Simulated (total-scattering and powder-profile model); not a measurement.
# Ripples and resolution in the pair distribution function of ScBe₅

ScBe₅, hexagonal, space group P6/mmm (No. 191), a = 4.537 Å and c = 3.530 Å (computed by DFT). G(r) was computed from the structure for X-rays, with the data cut at Q = 12 and 27 Å⁻¹.

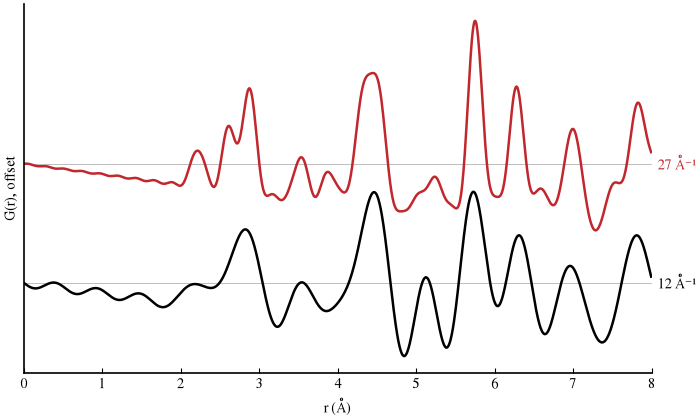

Two distances can be told apart only if they differ by about π/Q_max, which is 0.26 Å at 12 Å⁻¹ and 0.12 Å at 27 Å⁻¹. Thermal motion sets another limit: the pairs at the first distance alone give a peak about 0.18 Å wide, however far the data go. The cut also leaves ripples around every peak, with a period of about 2π/Q_max, 0.52 Å in the lowest curve. They are no distances, though they look like small peaks. The run says nothing on whether this crystal structure is the stable one.
